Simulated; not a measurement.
Run report: MoTe2, single-point calculation

- system: MoTe2 (P6₃/mmc, 6 atoms in the cell)
- method: DFT, PBE, plane waves, PAW, no spin polarisation

The structure derives from an entry of the Crystallography Open Database. The geometry comes from this level: r2scan-rvv10 (a point of a series of volumes). It belongs to a series of runs on one base structure; here: volume +8%. Figures and captions count atoms from 1; the log counts them from 0 in places.

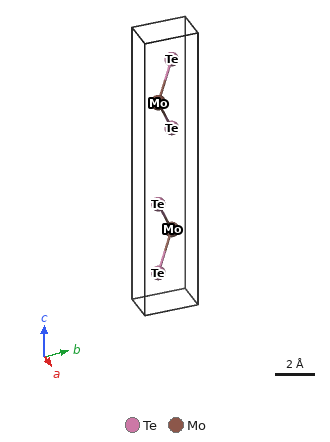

*The structure (ball-and-stick view of the cell of the calculation, seen slightly off an axis). An atom can appear more than once, as a periodic image.*

Near neighbours in the periodic cell (some may lie outside the picture): Te has 3 Mo at 2.79 Å; Mo has 6 Te at 2.79 Å.

The input
```yaml
crystal:
  lattice:
    - [3.6341718509, 0.0, 0.0]
    - [-1.8170859254, 3.1472851446, 0.0]
    - [0.0, 0.0, 14.545031048]
  atoms:
    - { symbol: Te, position: [0.3333333333, 0.6666666667, 0.6234149328] }
    - { symbol: Te, position: [0.6666666667, 0.3333333333, 0.1234149328] }
    - { symbol: Te, position: [0.3333333333, 0.6666666667, 0.8765850672] }
    - { symbol: Te, position: [0.6666666667, 0.3333333333, 0.3765850672] }
    - { symbol: Mo, position: [0.3333333333, 0.6666666667, 0.25] }
    - { symbol: Mo, position: [0.6666666667, 0.3333333333, 0.75] }
kpoints:
  mp_grid: { grid: [6, 6, 1] }
hamiltonian:
  xc: pbe
scf:
  occupations: { method: fermi_dirac, width: 0.02 }
  n_extra_bands: 5
output:
  forces: true
  stress: true
  eigenvalues: true
basis:
  ecutwfc: 260
```

Machine: 2 threads of Arm Neoverse V1, 24 GiB of memory available, shared host.

Launch command:
```bash
dft run input.yaml --threads 2 --pin off --max-ram 3686MiB --backend cpu --events-out ev --progress --plain --runs-dir out
```

Output
```
Warning: basis.ecutwfc = 260 eV is below the records' recommended 420 eV, and the density's cutoff is lower with it unless basis.ecutrho_ratio is high enough to keep the records' density cutoff: compare with a run at a higher cutoff
scf.n_extra_bands = 5 over 46 filled bands (N_el = 92.0): the run solves 51 bands
Engine: dft, aarch64-unknown-linux-gnu
Pseudopotentials: kind: paw
Pseudopotential: Te, paw, valence charge 16, recommended cutoff 420 eV (normal), Te.paw
Pseudopotential: Mo, paw, valence charge 14, recommended cutoff 420 eV (normal), Mo.paw
Functional definition: PBE
  parameter kappa = 0.804
  parameter beta = 0.06672455060314922
  exchange = pbe_x(kappa = kappa, mu = beta*pi^2/3)
  correlation = pbe_c(beta = beta)
Crystal: 6 atoms, lattice volume = 166.363 Å³
Basis set: ecut = 260 eV, 1587 PW (Γ), exchange–correlation on 40×40×160 points (8 copies of the dense FFT grid, shifted against one another)
Bands: 51, of which v1, the nominal top of the filled ones, is band 46 counted from 1 (45 counted from 0)
Symmetry: 24 space group operations
Space group: P63/mmc (ITA 194), of the structure as read, at distance tolerance 5.5e-5 Å
k-points: 7 of 36
Non-local potential: Te, projectors of the file, l = 0: 2, l = 1: 2, l = 2: 2, l = 3: 2
Non-local potential: Mo, projectors of the file, l = 0: 3, l = 1: 2, l = 2: 2, l = 3: 1
PAW form: soft (Blöchl's): semilocal exchange-correlation on the pseudo side does not see the compensation charge
PAW one-centre angular grid: Te, 590 points (default); XC on 64 Gauss nodes
PAW one-centre angular grid: Mo, 590 points (default); XC on 64 Gauss nodes
Initial density: superposition of atomic densities (neutral atoms: chi_scale 0, normalization atom), corrected by the library's trained network
Initial wavefunctions: pseudopotential atomic-orbital guess
Functional: x = pbe(κ = 0.804, μ = 0.2195149727645171), c = pbe(β = 0.06672455060314922)
SCF iter   1: F=—  HF=-37830.573459 eV  |F-HF|=—  |Δ(HF+E_count)|=         —  Δρ=1.03e-2  dr2=7.74e-2  ethr=1.77e-3  ⟨swp⟩=6.6  Hψ=1300  notcnv=0
preconditioner: auto → Resta (q_TF=auto, 2.472 Å⁻¹)  ε∞=9.6  [insulator: Δε(μ)=0.868 eV  Ē_g=5.880 eV  σ=0.020 eV  W_gap=1.00  n_scr=52 (ndim 8)  ℏωp=17.3 eV  f_vac=0.040  D(μ)=0.00/eV (n_scr^D=0)  ε∞_Penn≈9.6]
SCF iter   2: F=—  HF=-37830.534286 eV  |F-HF|=—  |Δ(HF+E_count)|=   3.92e-2  Δρ=4.77e-3  dr2=1.43e-2  ethr=8.41e-5  ⟨swp⟩=2.0  Hψ=773  notcnv=0  defer=4
SCF iter   3: F=—  HF=-37830.535953 eV  |F-HF|=—  |Δ(HF+E_count)|=   1.67e-3  Δρ=1.95e-3  dr2=1.18e-2  ethr=1.55e-5  ⟨swp⟩=2.0  Hψ=692  notcnv=0  defer=4
SCF iter   4: F=—  HF=-37830.535241 eV  |F-HF|=—  |Δ(HF+E_count)|=   7.12e-4  Δρ=7.88e-4  dr2=7.96e-4  ethr=1.28e-5  ⟨swp⟩=2.0  Hψ=452  notcnv=0  defer=4
SCF iter   5: F=—  HF=-37830.535479 eV  |F-HF|=—  |Δ(HF+E_count)|=   2.39e-4  Δρ=9.86e-5  dr2=2.76e-5  ethr=8.65e-7  ⟨swp⟩=2.0  Hψ=477  notcnv=0  defer=4
SCF iter   6: F=—  HF=-37830.535600 eV  |F-HF|=—  |Δ(HF+E_count)|=   1.21e-4  Δρ=2.29e-5  dr2=2.87e-6  ethr=3.00e-8  ⟨swp⟩=2.0  Hψ=478  notcnv=0  defer=4
SCF iter   7: F=—  HF=-37830.535601 eV  |F-HF|=—  |Δ(HF+E_count)|=   7.12e-7  Δρ=7.25e-6  dr2=1.90e-7  ethr=3.12e-9  ⟨swp⟩=2.0  Hψ=464  notcnv=0  defer=4
SCF iter   8: F=-37830.535601 eV  HF=-37830.535601 eV  |F-HF|=7.17e-9  |Δ(HF+E_count)|=   4.26e-8  Δρ=1.50e-6  dr2=4.01e-9  ethr=1.09e-10  ⟨swp⟩=6.4  Hψ=1171  notcnv=0
SCF 1 converged in 8 iterations: F = -37830.535601 eV  dr2 = 4.01e-9
  greatest PAW one-centre occupation: 1.005 electrons in one spin orbital (limit 2), on the Te atom at site 3 (counted from 0), in its partial waves of l = 2
SCF converged after 8 iterations
Free energy (F): -37830.535601 eV
Harris-Foulkes:  -37830.535601 eV  (|F-HF|=7.17e-9)
Internal energy: -37830.535601 eV  (E = F + TS)
E sigma→0 (E₀):  -37830.535601 eV
Fermi energy:    11.122178 eV
--- Per-component energies (eV) ---
  E_band       = -1306.258884
  E_kinetic    = 1615.494195
  E_local      = -8088.950569  (includes V_loc(G=0)·N_el)
  E_nonlocal   = -961.236797
  E_hartree    = 4409.538460
  E_xc         = -863.971722
  E_vxc        = -874.058184  (∫ρ·V_xc dr)
  E_paw        = -25052.490355  (= ΣΔE_a)
  E_vpaw       = -1816.569400  (= ΣTr[D̂ρ^β])
  E_aug_tail   = -0.014695  (compensation charges beyond the density's cutoff)
  E_ewald      = -8888.904118
  E_smearing   = -0.000000  (= −TS)
  E_closure    = -0.000000  (closes the sum)
  Σ components = -37830.535601   (vs F -37830.535601, Δ=0.00e0)
--- Forces (eV/Å), atoms counted from 1 ---
  atom   1  Te     0.00000000    -0.00000000     0.68442221
  atom   2  Te    -0.00000000    -0.00000000     0.68442221
  atom   3  Te     0.00000000     0.00000000    -0.68442221
  atom   4  Te    -0.00000000     0.00000000    -0.68442221
  atom   5  Mo     0.00000000    -0.00000000    -0.00000000
  atom   6  Mo    -0.00000000     0.00000000     0.00000000
  max |Σ_I F_I| component: 1.11e-16 eV/Å
--- Stress (GPa, compression-positive) ---
       -4.153166      -0.000000       0.000000
        0.000000      -4.153166       0.000000
        0.000000       0.000000      -4.090798
  P = ⅓ Tr σ = -4.1324 GPa (-41.324 kbar)
--- Band table (eV; the first three rows and the last of 7) ---
  k-point 0: bands = ["-50.3532", "-50.3531", "-26.1610", "-26.1610", "-26.1566", "-26.1566", "-26.1471", "-26.1471", "-26.1414", "-26.1414", "-26.0937", "-26.0937", "-26.0891", "-26.0891", "-26.0839", "-26.0839", "-26.0838", "-26.0838", "-26.0814", "-26.0805", "-26.0659", "-26.0509", "-24.3744", "-24.3657", "-24.2948", "-24.2948", "-24.2932", "-24.2932", "-1.7527", "-1.5284", "-0.9934", "-0.6526", "5.4234", "6.4293", "8.0459", "9.0550", "9.0550", "9.0669", "9.0669", "9.7569", "9.7569", "9.7723", "9.7723", "9.9555", "10.2732", "10.6910", "13.3098", "13.3098", "13.4094", "13.4094", "13.4831"]
  k-point 1: bands = ["-50.3518", "-50.3518", "-26.1518", "-26.1499", "-26.1497", "-26.1465", "-26.1435", "-26.1424", "-26.1398", "-26.1397", "-26.1071", "-26.0984", "-26.0953", "-26.0857", "-26.0854", "-26.0842", "-26.0815", "-26.0787", "-26.0785", "-26.0713", "-26.0632", "-26.0503", "-24.3649", "-24.3572", "-24.3164", "-24.3126", "-24.3002", "-24.2961", "-1.4211", "-1.2039", "-0.7473", "-0.4334", "5.8020", "6.7802", "7.8439", "8.2709", "8.3295", "8.8050", "9.3054", "9.3406", "9.3418", "9.3763", "9.5753", "9.9769", "10.3240", "10.3320", "12.3070", "12.5353", "12.6372", "12.8157", "12.8752"]
  k-point 2: bands = ["-50.3491", "-50.3490", "-26.1551", "-26.1470", "-26.1430", "-26.1423", "-26.1385", "-26.1376", "-26.1289", "-26.1274", "-26.1030", "-26.1012", "-26.0939", "-26.0922", "-26.0858", "-26.0856", "-26.0830", "-26.0816", "-26.0679", "-26.0655", "-26.0603", "-26.0494", "-24.3606", "-24.3559", "-24.3413", "-24.3387", "-24.3073", "-24.3044", "-0.5884", "-0.4105", "-0.1353", "0.0881", "6.2882", "6.5853", "6.9355", "7.0277", "7.2472", "7.5866", "8.6929", "8.7555", "8.9367", "9.4772", "9.6827", "9.8412", "9.8451", "9.9533", "11.7961", "12.0857", "12.2464", "12.2908", "12.6988"]
  k-point 6: bands = ["-50.3470", "-50.3470", "-26.1416", "-26.1416", "-26.1405", "-26.1323", "-26.1323", "-26.1304", "-26.1273", "-26.1255", "-26.0987", "-26.0987", "-26.0984", "-26.0983", "-26.0963", "-26.0829", "-26.0829", "-26.0807", "-26.0565", "-26.0565", "-26.0464", "-26.0464", "-24.3636", "-24.3636", "-24.3380", "-24.3371", "-24.3229", "-24.3229", "0.3041", "0.3041", "0.5316", "0.5316", "6.3739", "6.4873", "6.4873", "6.5549", "6.9749", "7.2140", "7.7375", "7.7375", "7.7825", "7.7825", "8.9912", "8.9912", "10.5345", "10.6940", "11.5968", "11.5968", "12.0263", "12.7902", "12.8155"]
```

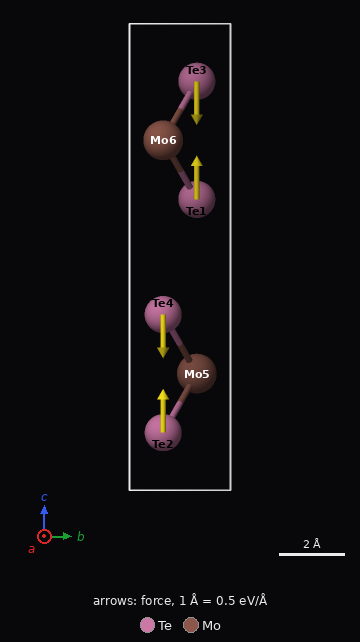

*Forces on the atoms as yellow arrows (ball-and-stick view of the cell of the calculation, along the a axis; atoms are numbered from 1 in the order of the input).*

The largest act on all 4 Te atoms (0.68 eV/Å). The geometry is not a stationary point of this energy.

Summary

```json
{"quantity": "outcome", "value": "converged"}
{"quantity": "space group (tolerance 0.01 Å)", "value": "P6₃/mmc (194)"}
{"quantity": "electrons treated", "value": "92"}
{"quantity": "free energy", "value": "−37830.5356 eV"}
{"quantity": "Fermi energy", "value": "11.122 eV"}
{"quantity": "gap on the k-point mesh", "value": "0.87 eV"}
{"quantity": "pressure", "value": "−4.13 GPa"}
{"quantity": "largest force (length of the vector)", "value": "0.684 eV/Å"}
{"quantity": "wall time", "value": "1.3 s (CPU time 2.3 s)"}
{"quantity": "peak memory", "value": "0.33 GiB"}
```

Warnings of the run: the cutoff is below the recommended one.
